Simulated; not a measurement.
**Run report: GaN, geometry relaxation (part 1 of 3)**

The run: geometry relaxation of GaN (slab, 20 atoms in the cell). Method and program: DFT PBE, scalar-relativistic, plane waves, PAW, no spin polarisation.

The structure derives from an entry of the Crystallography Open Database.

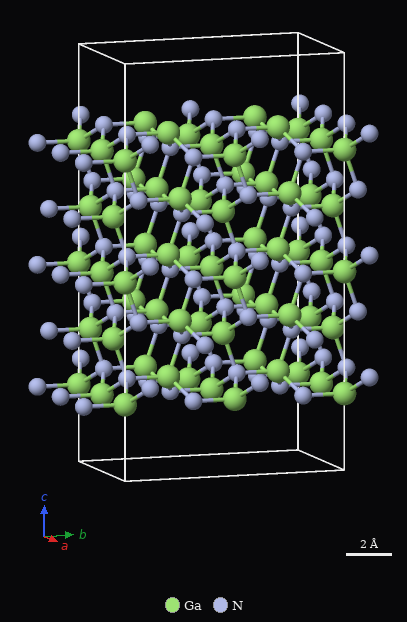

**Figure 1.** The starting structure (ball-and-stick view of the 2 × 2 repeat of the cell, with the vacuum cut short, seen slightly off an axis; bonded neighbours outside the cell are drawn too). Near neighbours in the crystal (not all of them lie inside the picture): Ga has 3 N at 1.97 to 1.98 Å; N has 3 Ga at 1.97 to 1.98 Å; Ga has 4 N at 1.97 to 1.98 Å; N has 4 Ga at 1.97 to 1.98 Å.

### Input
```yaml
crystal:
  lattice:
    - [3.2184289158, 0.0, 0.0]
    - [0.0, 5.2430305161, 0.0]
    - [0.0, 0.0, 27.0780452059]
  atoms:
    - { symbol: Ga, position: [0.0, 0.0008683113, 0.2769771578] }
    - { symbol: "N", position: [0.0, 0.6241316887, 0.2769771578] }
    - { symbol: Ga, position: [0.5, 0.5008683113, 0.3112883643] }
    - { symbol: "N", position: [0.5, 0.1241316887, 0.3112883643] }
    - { symbol: Ga, position: [0.5, 0.0008683113, 0.3799107773] }
    - { symbol: "N", position: [0.5, 0.6241316887, 0.3799107773] }
    - { symbol: Ga, position: [0.0, 0.5008683113, 0.4142219838] }
    - { symbol: "N", position: [0.0, 0.1241316887, 0.4142219838] }
    - { symbol: Ga, position: [0.0, 0.0008683113, 0.4828443968] }
    - { symbol: "N", position: [0.0, 0.6241316887, 0.4828443968] }
    - { symbol: Ga, position: [0.5, 0.5008683113, 0.5171556032] }
    - { symbol: "N", position: [0.5, 0.1241316887, 0.5171556032] }
    - { symbol: Ga, position: [0.5, 0.0008683113, 0.5857780162] }
    - { symbol: "N", position: [0.5, 0.6241316887, 0.5857780162] }
    - { symbol: Ga, position: [0.0, 0.5008683113, 0.6200892227] }
    - { symbol: "N", position: [0.0, 0.1241316887, 0.6200892227] }
    - { symbol: Ga, position: [0.0, 0.0008683113, 0.6887116357] }
    - { symbol: "N", position: [0.0, 0.6241316887, 0.6887116357] }
    - { symbol: Ga, position: [0.5, 0.5008683113, 0.7230228422] }
    - { symbol: "N", position: [0.5, 0.1241316887, 0.7230228422] }
basis:
  ecutwfc: 420
kpoints:
  mp_grid: { grid: [8, 5, 1] }
hamiltonian:
  xc: pbe
scf:
  occupations: { method: gaussian, width: 0.05 }
output:
  forces: true
  eigenvalues: true
relax:
  adjacent_minimum: "off"
  f_tol: 0.02
  max_steps: 60
efield:
  axis: 3
  dipole_correction: true
```

Launch command:
```bash
dft run input.yaml --threads 2 --pin off --max-ram 5120MiB --backend cpu --events-out ev --progress --plain --runs-dir out
```

### The program's output
```
Engine: dft, x86_64-unknown-linux-gnu
Pseudopotentials: kind: paw
Pseudopotential: Ga, paw, valence charge 13, recommended cutoff 420 eV (normal), Ga.paw
Pseudopotential: N, paw, valence charge 5, recommended cutoff 420 eV (normal), N.paw
Functional definition: PBE
  parameter kappa = 0.804
  parameter beta = 0.06672455060314922
  exchange = pbe_x(kappa = kappa, mu = beta*pi^2/3)
  correlation = pbe_c(beta = beta)
Crystal: 20 atoms, lattice volume = 456.924 Å³
Basis set: ecut = 420 eV, 9005 PW (Γ), exchange–correlation on 48×72×384 points (8 copies of the dense FFT grid, shifted against one another)
Bands: 110, of which v1, the nominal top of the filled ones, is band 90 counted from 1 (89 counted from 0)
Symmetry: 2 space group operations
k-points: 15 of 40 (time reversal used)
Non-local potential: Ga, projectors of the file, l = 0: 2, l = 1: 2, l = 2: 3, l = 3: 1
Non-local potential: N, projectors of the file, l = 0: 2, l = 1: 2, l = 2: 1
PAW form: soft (Blöchl's): semilocal exchange-correlation on the pseudo side does not see the compensation charge
PAW one-centre angular grid: Ga, 590 points (default); XC on 64 Gauss nodes
PAW one-centre angular grid: N, 110 points (default); XC on 64 Gauss nodes
Initial density: superposition of atomic densities (neutral atoms: chi_scale 0, normalization atom), corrected by the library's trained network
Initial wavefunctions: pseudopotential atomic-orbital guess
Functional: x = pbe(κ = 0.804, μ = 0.2195149727645171), c = pbe(β = 0.06672455060314922)
SCF iter   1: F=—  HF=-41674.846469 eV  |F-HF|=—  |Δ(HF+E_count)|=         —  Δρ=2.43e-3  dr2=5.01e-2  ethr=1.77e-3  p=0.000 e·Å  D=2.37e-13 V/Å  ΔV_dip=-0.00 eV  dr2_dipole=4.84e-10  V_vac-E_F(+/−)=4.71/4.71 eV  ⟨swp⟩=6.3  Hψ=6598  notcnv=0  defer=148
efield: sawtooth ramp at fractional position 0.9500 (placed from the atoms, in the widest stretch of the axis that holds none; the zero of the levels goes with the place), width 0.1000; the density the first Hamiltonian is built on has a dipole p = 0.000 e·Å; the dipole correction subtracts the counter field D = 2.37e-13 V/Å, which shifts the + side's vacuum level by -0.00 eV against the − side's; the planar-averaged density in the ramp window peaks in size at 3.3e-5 e/Å³
preconditioner: auto → Resta (q_TF=auto, 2.336 Å⁻¹)  ε∞=3.2  [insulator: Δε(μ)=0.437 eV  Ē_g=15.692 eV  σ=0.050 eV  W_gap=1.00  n_scr=88 (ndim 8)  ℏωp=23.3 eV  f_vac=0.454  D(μ)=0.00/eV (n_scr^D=0)  ε∞_Penn≈3.2  vacuum switching on, ρ_ref=1.8e-2 e/Å³]
SCF iter   2: F=—  HF=-41674.843199 eV  |F-HF|=—  |Δ(HF+E_count)|=   3.27e-3  Δρ=1.15e-3  dr2=5.78e-3  ethr=2.78e-5  p=-0.000 e·Å  D=-2.00e-6 V/Å  ΔV_dip=0.00 eV  dr2_dipole=1.51e-9  V_vac-E_F(+/−)=4.81/4.81 eV  ⟨swp⟩=2.0  Hψ=2531  notcnv=0  defer=217
SCF iter   3: F=—  HF=-41674.843814 eV  |F-HF|=—  |Δ(HF+E_count)|=   6.15e-4  Δρ=5.63e-4  dr2=1.55e-3  ethr=3.21e-6  p=0.000 e·Å  D=2.67e-6 V/Å  ΔV_dip=-0.00 eV  dr2_dipole=3.41e-10  V_vac-E_F(+/−)=4.82/4.82 eV  ⟨swp⟩=2.0  Hψ=2560  notcnv=0  defer=217
SCF iter   4: F=—  HF=-41674.844151 eV  |F-HF|=—  |Δ(HF+E_count)|=   3.37e-4  Δρ=3.11e-4  dr2=6.18e-4  ethr=8.60e-7  p=-0.000 e·Å  D=-5.33e-7 V/Å  ΔV_dip=0.00 eV  dr2_dipole=1.12e-10  V_vac-E_F(+/−)=4.85/4.85 eV  ⟨swp⟩=2.7  Hψ=2406  notcnv=0  defer=217
SCF iter   5: F=—  HF=-41674.844105 eV  |F-HF|=—  |Δ(HF+E_count)|=   4.69e-5  Δρ=1.06e-4  dr2=5.85e-5  ethr=3.43e-7  p=0.000 e·Å  D=2.27e-7 V/Å  ΔV_dip=-0.00 eV  dr2_dipole=8.19e-12  V_vac-E_F(+/−)=4.86/4.86 eV  ⟨swp⟩=2.1  Hψ=1909  notcnv=0  defer=217
iter 6 did not close the SCF: its close was put off until two iterations running show no level that it waits for move by more than its bar (scf_convergence_deferred on its scf_iter line)
SCF iter   6: F=-41674.844111 eV  HF=-41674.844110 eV  |F-HF|=1.11e-6  |Δ(HF+E_count)|=   5.31e-6  Δρ=3.24e-5  dr2=3.87e-6  ethr=5.56e-9  p=0.000 e·Å  D=8.58e-9 V/Å  ΔV_dip=-0.00 eV  dr2_dipole=1.84e-13  V_vac-E_F(+/−)=4.86/4.86 eV  ⟨swp⟩=15.1  Hψ=10081  notcnv=0
iter 7 did not close the SCF: its close was put off until two iterations running show no level that it waits for move by more than its bar (scf_convergence_deferred on its scf_iter line)
SCF iter   7: F=-41674.844112 eV  HF=-41674.844112 eV  |F-HF|=7.70e-7  |Δ(HF+E_count)|=   1.79e-6  Δρ=1.38e-5  dr2=6.32e-7  ethr=2.15e-9  p=0.000 e·Å  D=7.83e-8 V/Å  ΔV_dip=-0.00 eV  dr2_dipole=3.18e-13  V_vac-E_F(+/−)=4.87/4.87 eV  ⟨swp⟩=6.3  Hψ=6602  notcnv=0
iter 8 did not close the SCF: its close was put off until two iterations running show no level that it waits for move by more than its bar (scf_convergence_deferred on its scf_iter line)
SCF iter   8: F=-41674.844113 eV  HF=-41674.844113 eV  |F-HF|=3.67e-9  |Δ(HF+E_count)|=   9.35e-7  Δρ=3.42e-6  dr2=6.83e-8  ethr=3.51e-10  p=-0.000 e·Å  D=-4.89e-8 V/Å  ΔV_dip=0.00 eV  dr2_dipole=2.76e-13  V_vac-E_F(+/−)=4.87/4.87 eV  ⟨swp⟩=7.1  Hψ=5983  notcnv=0
iter 9 did not close the SCF: its close was put off until two iterations running show no level that it waits for move by more than its bar (scf_convergence_deferred on its scf_iter line)
SCF iter   9: F=-41674.844113 eV  HF=-41674.844113 eV  |F-HF|=2.31e-9  |Δ(HF+E_count)|=   2.92e-8  Δρ=1.49e-6  dr2=9.65e-9  ethr=3.80e-11  p=0.000 e·Å  D=3.74e-8 V/Å  ΔV_dip=-0.00 eV  dr2_dipole=1.85e-13  V_vac-E_F(+/−)=4.87/4.87 eV  ⟨swp⟩=2.1  Hψ=4831  notcnv=0
SCF iter  10: F=-41674.844113 eV  HF=-41674.844113 eV  |F-HF|=9.31e-10  |Δ(HF+E_count)|=   5.91e-9  Δρ=7.72e-7  dr2=2.75e-9  ethr=5.36e-12  p=-0.000 e·Å  D=-3.57e-8 V/Å  ΔV_dip=0.00 eV  dr2_dipole=2.34e-13  V_vac-E_F(+/−)=4.87/4.87 eV  ⟨swp⟩=1.8  Hψ=4934  notcnv=0
SCF 1 converged in 10 iterations: F = -41674.844113 eV  dr2 = 2.75e-9
  greatest PAW one-centre occupation: 0.996 electrons in one spin orbital (limit 2), on the Ga atom at site 16 (counted from 0), in its partial waves of l = 2
relax step   1: F+E_penalty+E_count = -41674.84411268 eV  Δ(F+E_penalty+E_count) = +0.000e0 eV  max|allowed force component| = 2.074e0 eV/Å  Δτ_max = 0.0000 Å  (10 SCF iters, dr2 threshold 1.00e-5 eV, accepted)
Initial density: handed on by an earlier stage of this run
Initial wavefunctions: those handed on with the density
iter 1 solved again at ethr=1.34e-4 eV; its pass at ethr=3.10e-3 eV (dr2=2.41e-1 eV) is discarded
SCF iter   1: F=—  HF=-41675.682546 eV  |F-HF|=—  |Δ(HF+E_count)|=         —  Δρ=1.10e-2  dr2=2.42e-1  ethr=1.34e-4  p=-0.000 e·Å  D=-3.57e-8 V/Å  ΔV_dip=0.00 eV  dr2_dipole=1.37e-13  V_vac-E_F(+/−)=4.79/4.79 eV  ⟨swp⟩=1.3  Hψ=6087  notcnv=0  defer=218
efield: sawtooth ramp at fractional position 0.9500 (handed on by an earlier solve), width 0.1000; the density the first Hamiltonian is built on has a dipole p = -0.000 e·Å; the dipole correction subtracts the counter field D = -3.57e-8 V/Å, which shifts the + side's vacuum level by +0.00 eV against the − side's; the planar-averaged density in the ramp window peaks in size at 5.1e-6 e/Å³
preconditioner: auto → Resta (q_TF=auto, 2.336 Å⁻¹)  ε∞=3.2  [insulator: Δε(μ)=1.178 eV  Ē_g=15.836 eV  σ=0.050 eV  W_gap=1.00  n_scr=88 (ndim 8)  ℏωp=23.3 eV  f_vac=0.462  D(μ)=0.00/eV (n_scr^D=0)  ε∞_Penn≈3.2  vacuum switching on, ρ_ref=1.8e-2 e/Å³]
SCF iter   2: F=—  HF=-41675.632089 eV  |F-HF|=—  |Δ(HF+E_count)|=   5.05e-2  Δρ=5.00e-3  dr2=4.93e-2  ethr=1.34e-4  p=-0.000 e·Å  D=-9.52e-8 V/Å  ΔV_dip=0.00 eV  dr2_dipole=1.58e-11  V_vac-E_F(+/−)=4.78/4.78 eV  ⟨swp⟩=2.0  Hψ=2733  notcnv=0  defer=218
SCF iter   3: F=—  HF=-41675.628272 eV  |F-HF|=—  |Δ(HF+E_count)|=   3.82e-3  Δρ=2.20e-3  dr2=1.98e-2  ethr=2.74e-5  p=0.000 e·Å  D=8.04e-7 V/Å  ΔV_dip=-0.00 eV  dr2_dipole=5.67e-11  V_vac-E_F(+/−)=4.90/4.90 eV  ⟨swp⟩=2.0  Hψ=2850  notcnv=0  defer=220
SCF iter   4: F=—  HF=-41675.626045 eV  |F-HF|=—  |Δ(HF+E_count)|=   2.23e-3  Δρ=5.23e-4  dr2=1.82e-3  ethr=1.10e-5  p=-0.000 e·Å  D=-1.40e-7 V/Å  ΔV_dip=0.00 eV  dr2_dipole=2.40e-13  V_vac-E_F(+/−)=4.95/4.95 eV  ⟨swp⟩=2.1  Hψ=2752  notcnv=0  defer=219
SCF iter   5: F=—  HF=-41675.626000 eV  |F-HF|=—  |Δ(HF+E_count)|=   4.50e-5  Δρ=1.90e-4  dr2=1.89e-4  ethr=1.01e-6  p=-0.000 e·Å  D=-2.13e-7 V/Å  ΔV_dip=0.00 eV  dr2_dipole=1.82e-12  V_vac-E_F(+/−)=4.96/4.96 eV  ⟨swp⟩=2.3  Hψ=2572  notcnv=0  defer=218
SCF iter   6: F=-41675.626022 eV  HF=-41675.626033 eV  |F-HF|=1.17e-5  |Δ(HF+E_count)|=   3.33e-5  Δρ=8.18e-5  dr2=3.21e-5  ethr=5.56e-8  p=0.000 e·Å  D=1.45e-7 V/Å  ΔV_dip=-0.00 eV  dr2_dipole=1.46e-12  V_vac-E_F(+/−)=4.96/4.96 eV  ⟨swp⟩=15.1  Hψ=9765  notcnv=0
SCF 2 converged in 6 iterations: F = -41675.626022 eV  dr2 = 3.21e-5
  greatest PAW one-centre occupation: 0.996 electrons in one spin orbital (limit 2), on the Ga atom at site 2 (counted from 0), in its partial waves of l = 2
relax step   2: F+E_penalty+E_count = -41675.62602150 eV  Δ(F+E_penalty+E_count) = -7.819e-1 eV  max|allowed force component| = 1.050e0 eV/Å  Δτ_max = 0.1973 Å  (6 SCF iters, dr2 threshold 1.00e-4 eV, accepted)
SCF iter   1: F=—  HF=-41675.907637 eV  |F-HF|=—  |Δ(HF+E_count)|=         —  Δρ=8.15e-3  dr2=1.80e-1  ethr=5.95e-4  p=0.000 e·Å  D=1.45e-7 V/Å  ΔV_dip=-0.00 eV  dr2_dipole=9.89e-10  V_vac-E_F(+/−)=4.94/4.94 eV  ⟨swp⟩=4.0  Hψ=4213  notcnv=0  defer=175
efield: sawtooth ramp at fractional position 0.9500 (handed on by an earlier solve), width 0.1000; the density the first Hamiltonian is built on has a dipole p = 0.000 e·Å; the dipole correction subtracts the counter field D = 1.45e-7 V/Å, which shifts the + side's vacuum level by -0.00 eV against the − side's; the planar-averaged density in the ramp window peaks in size at 9.7e-6 e/Å³
preconditioner: auto → Resta (q_TF=auto, 2.336 Å⁻¹)  ε∞=3.1  [insulator: Δε(μ)=1.523 eV  Ē_g=15.900 eV  σ=0.050 eV  W_gap=1.00  n_scr=88 (ndim 8)  ℏωp=23.3 eV  f_vac=0.467  D(μ)=0.00/eV (n_scr^D=0)  ε∞_Penn≈3.1  vacuum switching on, ρ_ref=1.8e-2 e/Å³]
SCF iter   2: F=—  HF=-41675.870004 eV  |F-HF|=—  |Δ(HF+E_count)|=   3.76e-2  Δρ=3.55e-3  dr2=3.65e-2  ethr=9.97e-5  p=-0.000 e·Å  D=-4.46e-6 V/Å  ΔV_dip=0.00 eV  dr2_dipole=1.01e-9  V_vac-E_F(+/−)=4.98/4.98 eV  ⟨swp⟩=2.1  Hψ=3099  notcnv=0  defer=217
SCF iter   3: F=—  HF=-41675.866026 eV  |F-HF|=—  |Δ(HF+E_count)|=   3.98e-3  Δρ=1.87e-3  dr2=9.78e-3  ethr=2.03e-5  p=0.000 e·Å  D=5.44e-7 V/Å  ΔV_dip=-0.00 eV  dr2_dipole=1.61e-11  V_vac-E_F(+/−)=4.97/4.97 eV  ⟨swp⟩=2.0  Hψ=2226  notcnv=0  defer=217
SCF iter   4: F=—  HF=-41675.865351 eV  |F-HF|=—  |Δ(HF+E_count)|=   6.76e-4  Δρ=3.59e-4  dr2=6.44e-4  ethr=5.43e-6  p=0.000 e·Å  D=1.13e-6 V/Å  ΔV_dip=-0.00 eV  dr2_dipole=4.54e-11  V_vac-E_F(+/−)=5.00/5.00 eV  ⟨swp⟩=2.0  Hψ=2822  notcnv=0  defer=217
SCF iter   5: F=—  HF=-41675.865404 eV  |F-HF|=—  |Δ(HF+E_count)|=   5.32e-5  Δρ=1.73e-4  dr2=1.47e-4  ethr=3.58e-7  p=-0.000 e·Å  D=-2.66e-7 V/Å  ΔV_dip=0.00 eV  dr2_dipole=5.51e-12  V_vac-E_F(+/−)=5.00/5.00 eV  ⟨swp⟩=2.7  Hψ=2857  notcnv=0  defer=217
SCF iter   6: F=-41675.865409 eV  HF=-41675.865408 eV  |F-HF|=8.54e-7  |Δ(HF+E_count)|=   4.62e-6  Δρ=4.41e-5  dr2=6.48e-6  ethr=3.83e-8  p=-0.000 e·Å  D=-1.22e-7 V/Å  ΔV_dip=0.00 eV  dr2_dipole=2.31e-13  V_vac-E_F(+/−)=5.01/5.01 eV  ⟨swp⟩=14.6  Hψ=9924  notcnv=0
SCF 3 converged in 6 iterations: F = -41675.865409 eV  dr2 = 6.48e-6
relax step   3: F+E_penalty+E_count = -41675.86540928 eV  Δ(F+E_penalty+E_count) = -2.394e-1 eV  max|allowed force component| = 5.855e-1 eV/Å  Δτ_max = 0.1275 Å  (6 SCF iters, dr2 threshold 6.89e-5 eV, accepted)
```

Run time: the PBE relaxation behind this (20 atoms in its input) took 3.8 min of wall time on 2 threads of Intel Xeon Platinum 8488C (Sapphire Rapids), with a peak memory of 1.2 GiB. The host was shared with other jobs. The program was a development build.
